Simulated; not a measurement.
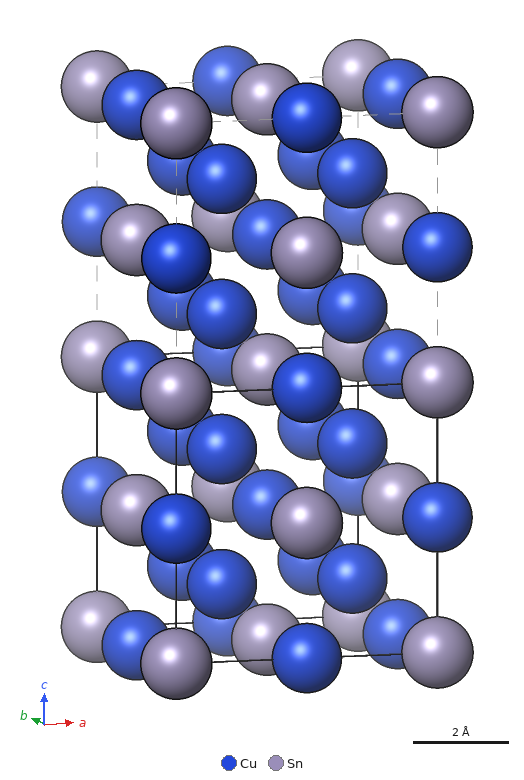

Shown here is a spheres-only view of the crystal, taken slightly off an axis. The drawing covers 1×1×2 cells, and the solid lines enclose one conventional unit cell.

The material is Cu3Sn. Space group Fm-3m (No. 225), lattice face-centred cubic. In terms of structure types, this is D0₃ (BiF₃ or Fe₃Al type). One cell contains 12 Cu, 4 Sn, 16 atoms in all. Each Sn atom is coordinated by eight Cu in a cubic arrangement at about 2.5 Å. Cu takes two kinds of site: 4b with eight Cu in a cubic arrangement at about 2.5 Å; 8c with four Cu and four Sn in a cubic arrangement (about 2.5 Å to Cu, 2.5 Å to Sn). Not all metal-metal contacts are counted.

Its origin is a structure listed in the Materials Project. The cell was then strained or its atoms displaced on purpose. The atoms were relaxed in a fixed cell with DFT LDA, scalar-relativistic, plane waves, PAW.

At this level of theory the cell isn't at rest (compressed, at 22 GPa), so its distances can differ from those at equilibrium, the more so the softer the solid.

Cost: the LDA elastic-constant run behind this (4 atoms in its input) needed 4.5 min (wall time) on one thread of Arm Neoverse V1, with a peak memory of 0.72 GiB. The host was shared with other jobs. The program was a development build.
